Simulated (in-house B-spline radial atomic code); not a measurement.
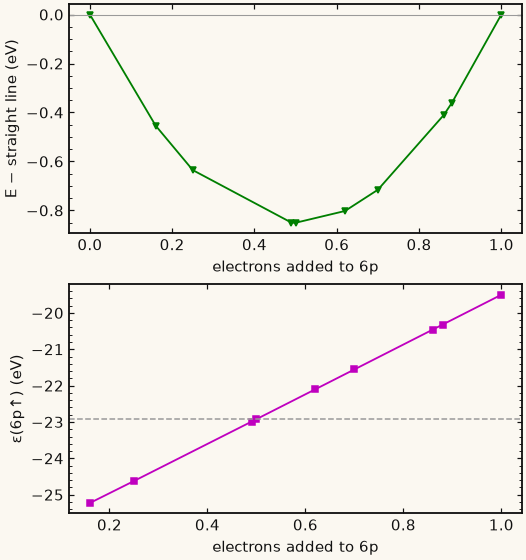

Theory: scalar-relativistic (spin-free one-electron X2C) r2SCAN0, spin-polarised, spherical fractional occupations, Fermi nucleus, basis-set limit (computed with an in-house B-spline radial code). The occupation of the 6p shell is varied from Bi³⁺ ([Xe] 4f14 5d10 6s2) to Bi²⁺ ([Xe] 4f14 5d10 6s2 6p1 (high spin)), with spherical fractional occupations. The plot shows the total energy less the straight line between the end points, and the eigenvalue of 6p↑ (the dashed line is minus the energy to take the whole electron out).

Q: Describe the curve.

A: The curve is convex (below the straight line), with the largest deviation among the points computed, −0.85 eV, at 0.5. The end points differ by 22.9 eV, the energy to take the electron out. The eigenvalue, which is the slope of the energy (Janak's theorem), moves from −25.2 eV at 0.16 to −19.5 eV at 1; for a straight line it would stay constant, and a parabola would sag by an eighth of this change, scaled to a whole electron, 0.85 eV. Convexity is the mark of the delocalisation error, which puts fractional charges too low; for p, d and f shells the spherical spreading of the fraction adds to it. Exact exchange at spherical fractional occupations leaves self-interaction in partly filled shells, which adds to the curvature.

Cost: 10 timed runs behind this took 0.49 to 0.68 s of wall time each (median 0.56 s), on one thread (processor not recorded).
